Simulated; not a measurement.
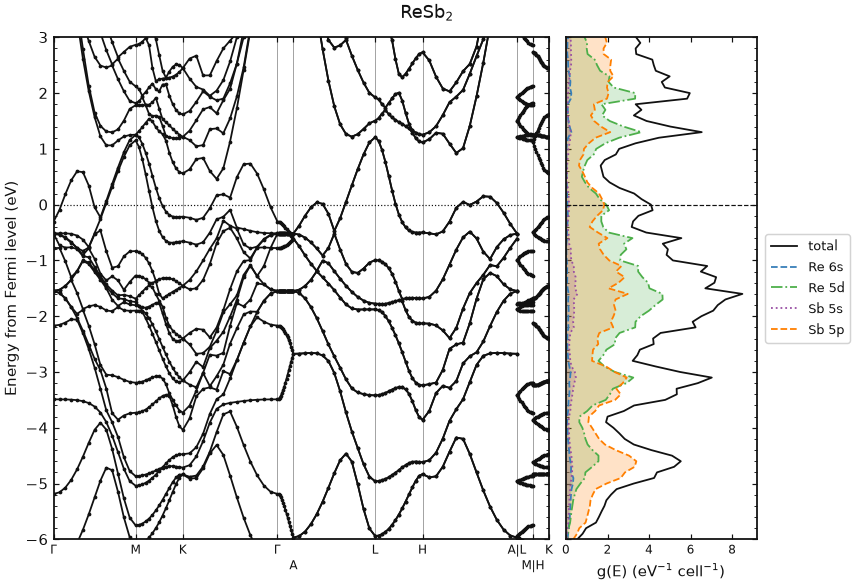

Band structure and density of states. Energies are counted from the Fermi level. The partial curves are projected on Löwdin-orthogonalised atomic shells.

### What lattice type does the k path imply?

A hexagonal (primitive) lattice: the path Γ–M–K–Γ–A–L–H–A|L–M|H–K runs through the special points of its Brillouin zone.

The material is ReSb2, space group P6_3/mmc, 6 atoms in the cell; a = 3.30 Å, b = 3.30 Å, c = 14.65 Å, α = 90.00°, β = 90.00°, γ = 120.00°.

Level of theory: DFT PBE, scalar-relativistic, plane waves, PAW, no spin polarisation, 12×12×4 k mesh, 420 eV cutoff, Gaussian smearing of 0.1 eV.

### Is there a gap at the Fermi level?

A metal: 2 bands cross the Fermi level along this path.

### Which states dominate at the Fermi level?

By projected weight, the states within 0.3 eV of the Fermi level are Re 5d (50 %) and Sb 5p (45 %).

### What is the density of states at the Fermi level?

The density of states at the Fermi level is about 3.7 per eV and cell (mean within 0.25 eV), or 0.62 per atom.

### Which levels at K lie nearest to the Fermi level?

At K the nearest levels lie 0.22 eV below and 0.56 eV above the Fermi level.

The structure is an invented one, so it need not be a known or stable phase. Spin-orbit coupling is left out, which matters for Re.

The PBE single point behind this (6 atoms in its input) needed 2.2 min (wall time) on one thread of Intel Xeon Platinum 8259CL (Skylake/Cascade Lake), with a peak memory of 0.91 GiB. Command: `dft run input.yaml --threads 1 --pin off --max-ram 2048MiB --backend cpu --events-out ev --progress --plain --runs-dir out`. The host was shared, so the time is rough. The program was a development build.
